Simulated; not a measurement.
# The band structure of Li₂PtH₂

A single layer of Li₂PtH₂ with an oblique cell, 3.3 Å from its lowest to its highest nuclei, with a = 3.134 Å and b = 4.433 Å in the plane at 45.0°. These bands were computed with PBE (a plane-wave cutoff of 420 eV and 12 × 12 × 1 k-points). Zero is the Fermi level.

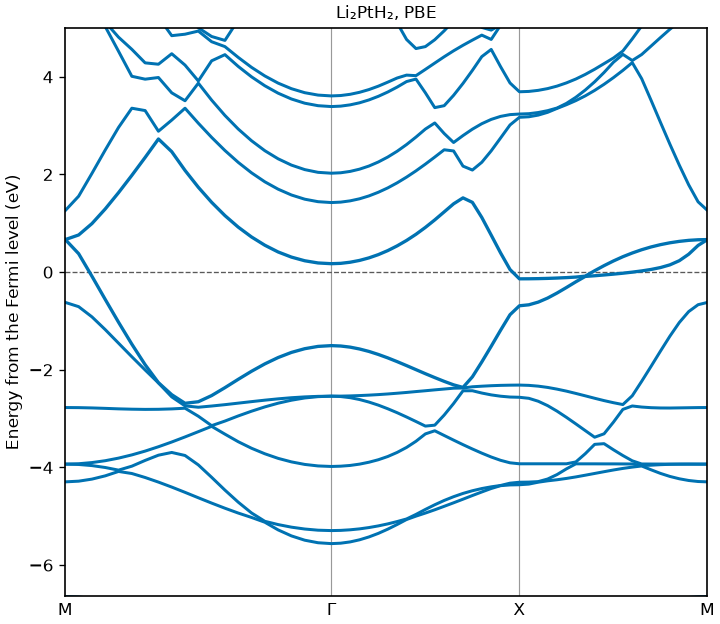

There is no gap: two bands pass through the Fermi level on the path. The lowest of them runs from −2.69 eV between M and Γ (about 45 % of the way from M) to 0.67 eV at M. Another, higher up, runs from −0.14 eV at X to 2.73 eV between M and Γ (about 35 % of the way from M). Spin–orbit coupling is left out.

The run (SCF and bands, PBE, Li2H2Pt, 5 atoms, k-mesh 12×12×1, cutoff 420 eV) took 2.2 s on 4 threads of Intel Xeon Platinum 8488C (Sapphire Rapids), shared host.
